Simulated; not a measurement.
# AlN (F-43m): Ru_Al, q = −1, part 2 of 2

One charge state (−1) of a substitutional impurity in AlN (F-43m), run in a cell of 54 host atoms with 1 Al taken out and 1 Ru put in.

Plane-wave PAW DFT, r2SCAN; relaxation and single points of a defect supercell at fixed charge in a uniform background.

So far: The structure; Relaxing the atoms, r2SCAN.

## 2. Relaxing the atoms, r2SCAN (continued)

Level of this step: plane-wave PAW DFT, r2SCAN; relaxation of all atoms of a defect supercell at fixed charge in a uniform background; PAW set soft_1.

Relaxation path:

```tsv
step	energy less that of the first step (eV)	largest force component (eV/Å)
1	0.0000	4.3104
2	-2.8279	1.7997
3	-3.5789	0.3356
4	-3.5201	0.6725
5	-3.6155	0.2122
6	-3.5913	0.8133
7	-3.6221	0.0224
8	-3.6222	0.0179
9	-3.6223	0.0194
10	-3.6230	0.0899
11	-3.6238	0.0774
12	-3.5096	1.2958
13	-3.6235	0.0777
14	-3.6254	0.0336
15	-3.6256	0.0174
```

Relaxation steps 4, 6, 12, 13 were tried and not accepted.

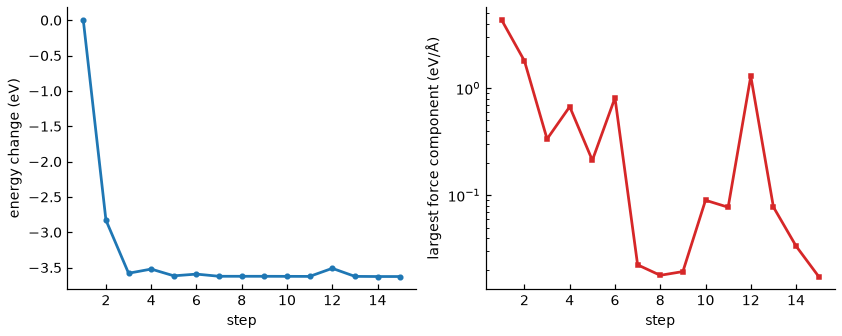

Energy and largest force along the relaxation.

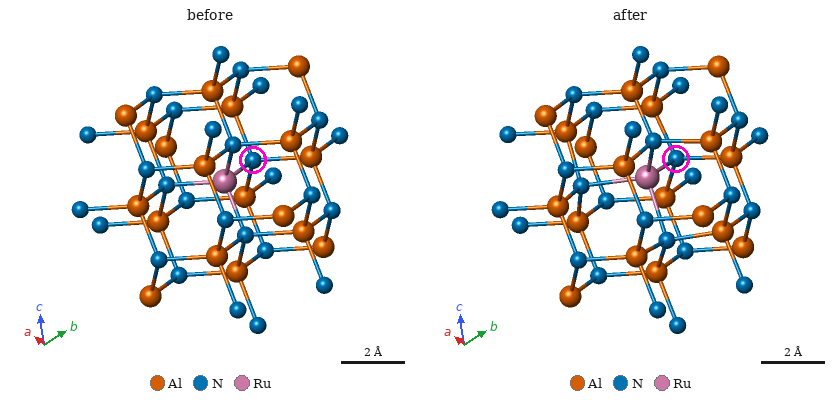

Before and after: the atoms that start within 5 Å of the centre. N18, which moves most, is ringed if it is among them.

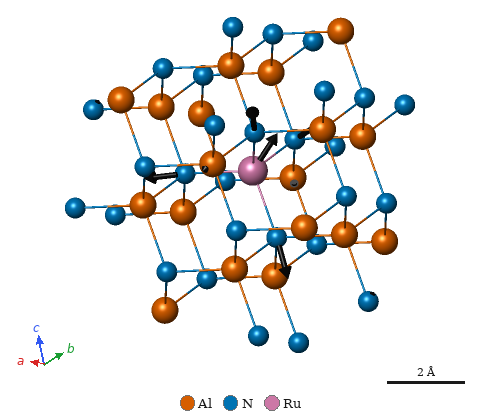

Displacements in the relaxation from the typed sites near the centre, exaggerated, the mean shift taken out; the longest in the cell stands for 0.24 Å.

The atoms that moved most (Å, from the sites as typed, ahead of the random displacement, the mean shift of all atoms taken out):

```tsv
atom	dx	dy	dz	length
N18	0.114	-0.152	-0.151	0.242
N36	0.109	0.145	0.145	0.233
N30	-0.110	0.097	-0.092	0.174
N34	-0.109	-0.092	0.096	0.173
Ru35	0.162	-0.007	-0.007	0.162
Al17	-0.017	-0.026	-0.025	0.040
Al53	-0.016	0.018	0.018	0.030
N20	0.015	0.002	0.002	0.015
```

The largest force component ends at 0.0174 eV/Å, within the tolerance of 0.02 eV/Å. The energy fell by 3.63 eV, counted from the randomly displaced start.

Neighbours of Ru35 at the end:

```tsv
atom	distance (Å)
N18	2.037
N36	2.044
N34	2.163
N30	2.163
Al13	2.984
Al5	2.985
Al31	2.989
Al23	2.990
```

## 3. Single point

The relaxed structure is kept and the sampling changed to a 2×2×2 shifted mesh. This run also reports how far each state near the gap is spread, and the spin density at the nuclei.

The sampling is now a 2×2×2 shifted mesh.

qm1_M4.point/input.yaml reads:

```yaml
crystal:
  checkpoint: "../qm1_M4.relax.run"
  host: checkpoint
total_charge: -1
basis:
  ecutwfc: 500
  xc_grid: 2
hamiltonian:
  xc: r2scan
  pseudopotentials: { kind: paw, paw: { folder: soft_1 } }
kpoints:
  mp_grid: { grid: [2, 2, 2], shift: [0.5, 0.5, 0.5] }
magnetization:
  spin_polarized: true
  initial_magnetization: 4
  spin_locking: { lock_magnetization: hard }
scf:
  occupations: { method: fermi_dirac, width: 0.01 }
  max_iter: 100
output:
  forces: true
  eigenvalues: true
  charged_corrections:
    epsilon: 4.64
    static_epsilon: 8.51
    defect_position: [0.333333, 0.666667, 0.666667]
  eigenstates: { localisation: true }
  populations: true
  efg: {}
  band_densities: [{ bands: [v1, v1] }, { bands: [c1, c1] }]
  write_density: true
  write_potential: true
  volumetric_format: npy
  elf: true
checkpoint:
  read: "../qm1_M4.relax.run"
  write: "../qm1_M4.point.run"
  compress: false
  write_wavefunctions: false
  write_every: 100000
```

Run with:

```sh
$ dft run input.yaml --threads 4 --pin off --max-ram 7536MiB --backend cpu --events-out ev --progress --plain --runs-dir out
```

Numbers of over 12 decimals in the logs are rounded to 6 here.

Output:

```text
[...]
crystal.checkpoint: the structure is that of <dir>, a `relax` run, at its step 15: its result, under r2scan at a charge of -1 e; 54 atoms read, 1 with a starting moment; crystal.structure_sha256 for this input is
Ru: output.efg is read without spin–orbit coupling, which moves field gradients at and beside such atoms by some per cent and up to a factor of two; PAW files take it under magnetization.noncollinear and magnetization.spin_orbit
[...]
Crystal: 54 atoms, lattice volume = 563.102 Å³
Basis set: ecut = 500 eV, 14331 PW (Γ), exchange–correlation on 144×144×144 points (8 copies of the dense FFT grid, shifted against one another)
Bands: 171, of which v1, the nominal top of the filled ones, is band 115 counted from 1 (114 counted from 0)
Symmetry: 1 space group operations
[...]
k-points: 4 of 8 (time reversal used)
[...]
Stability of the state it starts from, as read at its close in the collinear treatment: not read, because the mixer in use, unlike msr1, does not test its closes by its own steps (another_mixer); its run was given moments
Starting moments: Σ|m| = 4 μB on 1 of 54 sites; this step starts from the density that it was given
[...]
SCF iter  10: F=-30401.425681 eV  HF=-30401.425681 eV  |F-HF|=6.28e-9  |Δ(HF+E_count)|=   2.18e-7  Δρ=3.58e-6 (↑2.57e-6 ↓3.58e-6)  dr2=9.40e-8  dr2_τ=1.29e-9  dr2_m=6.79e-9  M=4.000 μB ∫|m|=4.044 μB  ethr=4.35e-11  ⟨swp⟩=13.6  Hψ=9158  notcnv=0
SCF 1 converged in 10 iterations: F = -30401.425681 eV  dr2 = 9.40e-8
[...]
this state was not tested for a lower state beside it, because the mixer in use, unlike msr1, does not test its closes by its own steps (another_mixer; see scf.mixing.algorithm and scf.lower_state_search)
SCF converged after 10 iterations
Magnetization: 4.0000 μB (117.0000 up, 113.0000 down)
Absolute magnetization: 4.0449 μB (∫|ρ↑−ρ↓|, with the PAW one-centre terms)
[...]
Per-site moments (μB) at R_I (Å): [(0.000369205, 0.778103), (0.000508721, 0.780361), (0.000215929, 0.779792), [... 51 left out ...]
Free energy (F): -30401.425681 eV
[...]
Internal energy: -30401.425681 eV  (E = F + TS)
E sigma→0 (E₀):  -30401.425681 eV
Fermi energy:    9.903661 (↑ 10.507661, ↓ 9.903661) eV
[...]
--- Forces (eV/Å), atoms counted from 1 ---
  atom   1  Al     0.05987024     0.04065983     0.04139171
  atom   2  N     -0.04857042    -0.04104528    -0.04101957
  [... 15 atoms left out ...]
  atom  18  N     -0.03098268     0.05408650     0.04171746
  [... 2 atoms left out ...]
  atom  21  Al    -0.02662129     0.01210633     0.04721355
  [... 3 atoms left out ...]
  atom  25  Al    -0.03026677     0.04146638     0.01428429
  [... 3 atoms left out ...]
  atom  29  Al     0.06310497     0.03288378     0.05676297
  atom  30  N      0.05708614    -0.07508864    -0.01863418
  [... 3 atoms left out ...]
  atom  34  N      0.04321306    -0.01678798    -0.07111315
  atom  35  Ru    -0.06088628     0.04121876     0.03488555
  atom  36  N     -0.02564343    -0.07741375    -0.08371293
  [... 10 atoms left out ...]
  atom  47  Al     0.02209744     0.03548134     0.00899119
  [... 3 atoms left out ...]
  atom  51  Al     0.01880766     0.00706107     0.03977744
  [... 3 atoms left out ...]
  max |Σ_I F_I| component: 1.09e-2 eV/Å
--- PAW observables at the nuclei: V_zz in 10²¹ V/m², potentials from the cell's mean, atoms counted from 1 ---
  [... 34 lines on atoms farther from the defect left out ...]
  atom  18  N  V_zz =    -0.693317   η = 0.9449   by run symmetry: allowed
            electrostatic potential = -517.045545 V   contact ρ = 1411.553085 e/Å³   contact ρ_s (e/Å³): all electrons +0.283097, valence +0.499356
  [... 4 lines on atoms farther from the defect left out ...]
  atom  21  Al V_zz =    -1.218110   η = 0.2186   by run symmetry: allowed
[...]
atom  25  Al V_zz =    -1.215639   η = 0.2188   by run symmetry: allowed
[...]
atom  29  Al V_zz =    -0.986100   η = 0.3386   by run symmetry: allowed
[...]
atom  30  N  V_zz =    +1.338470   η = 0.8990   by run symmetry: allowed
[...]
atom  34  N  V_zz =    +1.336614   η = 0.9036   by run symmetry: allowed
[...]
atom  35  Ru V_zz =   -16.314129   η = 0.3417   by run symmetry: allowed
[...]
atom  36  N  V_zz =    -0.724996   η = 0.9511   by run symmetry: allowed
[...]
atom  47  Al V_zz =    -1.095750   η = 0.4021   by run symmetry: allowed
[...]
atom  51  Al V_zz =    -1.095527   η = 0.3925   by run symmetry: allowed
[...]
--- Charged-cell corrections in eV (Makov–Payne, q = -1.000 e, ε = 4.640 of the electrons, 8.510 with the ions) ---
[...]
E_corr1          = +0.542727  (monopole, q²α_M/2εL)
  F Makov-Payne    = n/a  (the rows are of the electrons' constant alone; dft place-levels tells what screens the charge)
[...]
--- Band table (eV; the first three rows and the last of 8) ---
[...]
[... further k-points left out ...]
--- Löwdin populations: 54 sites ---
  site symbol       q [e]    m [muB]
     0     Al      1.8975     0.0018
     1      N      6.0536     0.0007
  [... 15 atoms left out ...]
    17      N      6.0091     0.2174
  [... 2 atoms left out ...]
    20     Al      1.9246     0.0154
  [... 3 atoms left out ...]
    24     Al      1.9247     0.0154
  [... 3 atoms left out ...]
    28     Al      1.9132     0.0118
    29      N      6.0340     0.1772
  [... 3 atoms left out ...]
    33      N      6.0340     0.1773
    34     Ru     15.0757     2.6476
    35      N      6.0128     0.2135
  [... 10 atoms left out ...]
    46     Al      1.9136     0.0112
  [... 3 atoms left out ...]
    50     Al      1.9136     0.0112
  [... 3 atoms left out ...]
  spilling = 0.008206 (of n_electrons = 230.000000)
--- Band densities, each state counted as filled ---
  window                                       electrons  max residual (eV)  cut levels
  bands: [v1, v1]                    1.000000 + 1.000000             6.3e-5           0
  bands: [c1, c1]                    1.000000 + 1.000000             7.4e-5           0
```

Wall time 2.1 min (4 threads of Arm Neoverse V1, shared host); peak memory 3.1 GiB; 8.1 min of CPU time.

Reading the cycles: dr2 is the Hartree energy of the density residual (eV), the measure of convergence; HF is the Harris–Foulkes estimate of the energy, which meets the free energy F at convergence.

Under r2SCAN at a 2×2×2 shifted mesh the largest force component on this structure is 0.09 eV/Å.

From eigenstates.tsv, first k-point; energies on the run's zero. The participation number counts the atoms that a state is spread over, of 54; bands count from 0.

```tsv
spin	band	energy (eV)	occupation	participation	largest share on	share
down	107	6.683	1.00	25.5	N50	0.08
down	108	6.771	1.00	26.9	N20	0.06
down	109	6.785	1.00	26.3	N20	0.08
down	110	6.898	1.00	30.8	N24	0.06
down	111	6.934	1.00	23.4	N20	0.09
down	112	9.442	1.00	2.0	Ru35	0.70
down	113	10.251	0.00	1.9	Ru35	0.72
down	114	10.877	0.00	4.2	Ru35	0.47
down	115	11.052	0.00	4.0	Ru35	0.48
down	116	11.177	0.00	4.4	Ru35	0.46
down	117	12.256	0.00	47.1	Al37	0.04
up	111	6.853	1.00	28.6	N2	0.06
up	112	7.731	1.00	3.1	Ru35	0.54
up	113	8.375	1.00	2.2	Ru35	0.67
up	114	9.204	1.00	4.3	Ru35	0.44
up	115	9.257	1.00	5.1	Ru35	0.38
up	116	9.386	1.00	4.9	Ru35	0.40
up	117	12.108	0.00	46.6	Ru35	0.05
up	118	12.248	0.00	48.1	N10	0.03
up	119	12.318	0.00	46.9	Al9	0.03
up	120	12.325	0.00	46.9	Al27	0.04
up	121	13.020	0.00	43.3	Al11	0.04
```

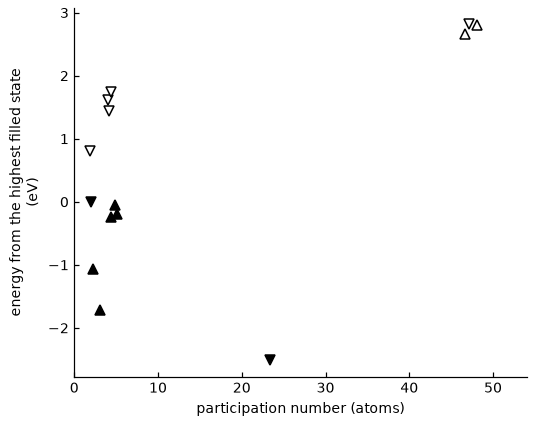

States next to the filling edge at the first k-point: energy against spread. Filled marks are occupied, open marks empty; triangles up and down are the spins.

Under r2SCAN at the first k-point of a 2×2×2 shifted mesh, the highest filled state is spin down, spread over 2 of 54 atoms, and the lowest empty one, 0.81 eV above it, is spin down, spread over 2 of 54 atoms.

Löwdin populations of the atoms near the centre, and their excess over far atoms of the same element, which can also hold differences between inequivalent host sites (the log counts sites from 0):

```tsv
atom	distance from the centre (Å)	electrons	excess
Ru35	0.16	15.076	-
N30	2.06	6.034	-0.024
N34	2.07	6.034	-0.024
N36	2.12	6.013	-0.046
N18	2.13	6.009	-0.049
Al25	3.07	1.925	0.027
Al21	3.08	1.925	0.027
Al47	3.09	1.914	0.016
```

The largest moments in the atoms' spheres: Ru35 1.86, N18 0.14, N36 0.14, N34 0.11, N30 0.11, N50 0.01 μB.

Isotropic hyperfine couplings from the contact spin densities (Fermi contact term with core polarisation, no dipolar part), the largest:

```tsv
atom	isotope	distance from the centre (Å)	contact spin density (e/Å³)	A (MHz)
Ru35	101Ru	0.16	-5.85	49.9
N34	14N	2.07	0.450	5.4
N30	14N	2.06	0.449	5.4
Al17	27Al	3.13	0.0826	3.6
N36	14N	2.12	0.298	3.6
Al53	27Al	3.11	0.0807	3.5
N18	14N	2.13	0.283	3.4
Al51	27Al	3.09	0.0755	3.3
Al47	27Al	3.09	0.0752	3.2
Al29	27Al	3.09	0.0745	3.2
```

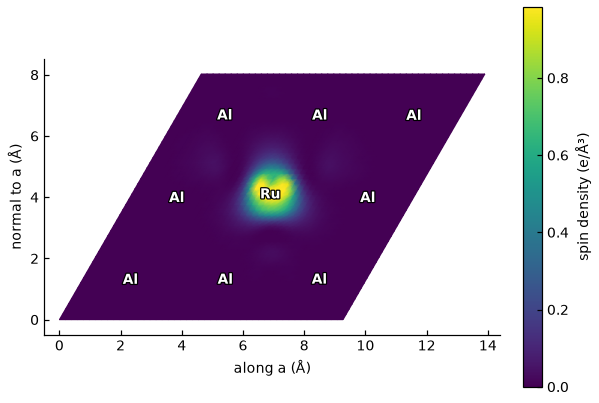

Spin density in the ac plane at fractional y = 0.667, through the centre, with atoms of Al and Ru within 0.45 Å of it.

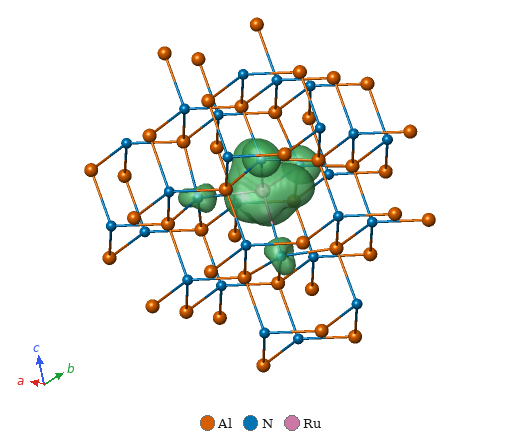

Surface of spin density = 0.062 e/Å³, which holds about 70 % of the integral of its size. Atoms within 5.5 Å of the centre are drawn.

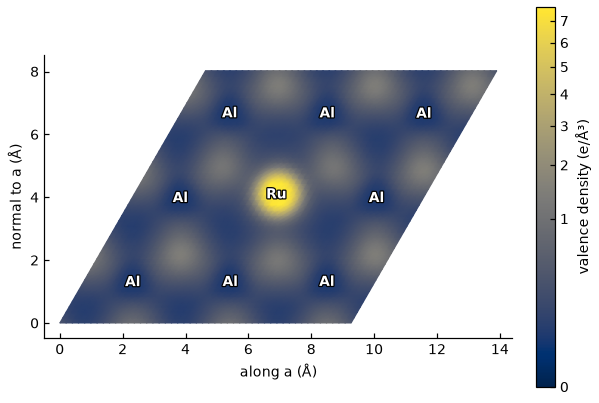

Valence density in the ac plane at fractional y = 0.667, through the centre, with atoms of Al and Ru within 0.45 Å of it. It is the smooth field of the valence electrons, not physical close to the nuclei. The colour scale is stretched toward low values.

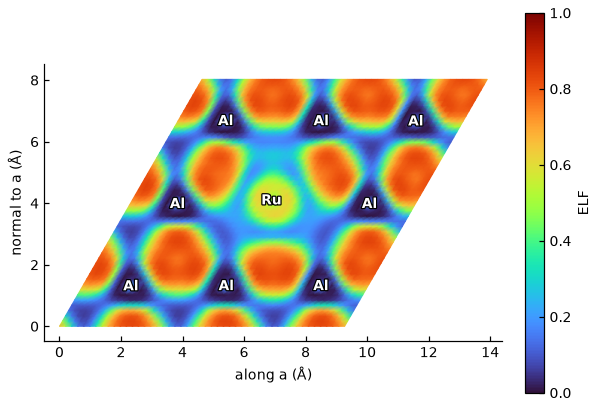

ELF in the ac plane at fractional y = 0.667, through the centre, with atoms of Al and Ru within 0.45 Å of it. It is the smooth field of the valence electrons, not physical close to the nuclei.

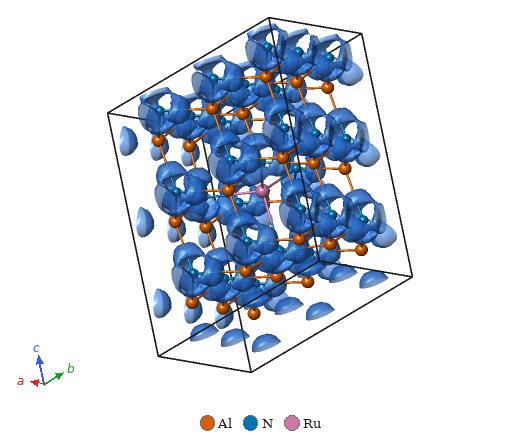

Surface of ELF = 0.82.

From the caveats of place-levels on the r2SCAN run of this state at a 2×2×2 shifted mesh, each cut to its opening words:

- charge −1 (4 μB): how wide its charge is, is not read beside other atoms or cores, and a band state would take no correction
- charge −1 (4 μB): its alignment with the host at atomic sites is doubtful: the mean over the far sites moves by +0.2420 eV from their farther parts to their nearer, more than [...]
- charge −1 (4 μB): flagged: stability check not made

## 4. Results

- charge: −1
- total moment: 4.00 μB, locked in the input
- energy gained in the first finished relaxation of this state as set up: 3.63 eV, from the randomly displaced start
- largest displacement from the ideal sites: 0.24 Å
- neighbours of Ru35: N 2.04, N 2.04, N 2.16, N 2.16, Al 2.98, Al 2.98, Al 2.99, Al 2.99 Å
- correction by place-levels, image charge and alignment (r2SCAN): -0.11 eV
- move of Ru35 off its site: 0.16 Å
- highest filled state at the first k-point: spin down, spread over 2 of 54 atoms
- lowest empty state at the first k-point: 0.81 eV above it, spin down, spread over 2 of 54 atoms
- largest moment in an atom's sphere: 1.86 μB on Ru35
- largest contact hyperfine coupling: 50 MHz (101Ru, Ru35)

At charge −1 the cell relaxes by 3.63 eV from its start (a figure that depends in part on that start) in its first finished relaxation; after the last one (r2SCAN) atoms stand up to 0.24 Å from the ideal sites; at the first k-point the highest filled state is spread over 2 of 54 atoms and the lowest empty one lies 0.81 eV above it. place-levels (r2SCAN) holds charge −1 at 4 μB (lowest), 2 μB (0.14 eV over the lowest) and 0 μB (0.45 eV over the lowest), and puts (0/−1) at 3.01 eV above the valence top, with a gap of 3.92 eV. The energy fell by 3.626 eV from the randomly displaced start; against the sites as typed, N18 ends farthest off, by 0.24 Å, once the mean shift is taken out. Keep in mind: r2SCAN makes the gap too small and tends to spread out bound carriers; spin–orbit coupling, which can matter with heavy atoms, is left out.

[Logs are printed without paths, hosts, clocks, repeated set-up lines and the standing remarks that a program may print on its own settings, such as how far it seeks lower states.]

[Hosts, paths, dates, database ids (printed as entryN), source tags and the programs' standing remarks are cut or masked in the printed files.]

[A defect's name tells the site on which it was built; relaxed atoms can leave that site.]

[For some hosts the program warned that the k-mesh of the response run may be too coarse for force constants and the static dielectric constant; such warnings are not shown here.]
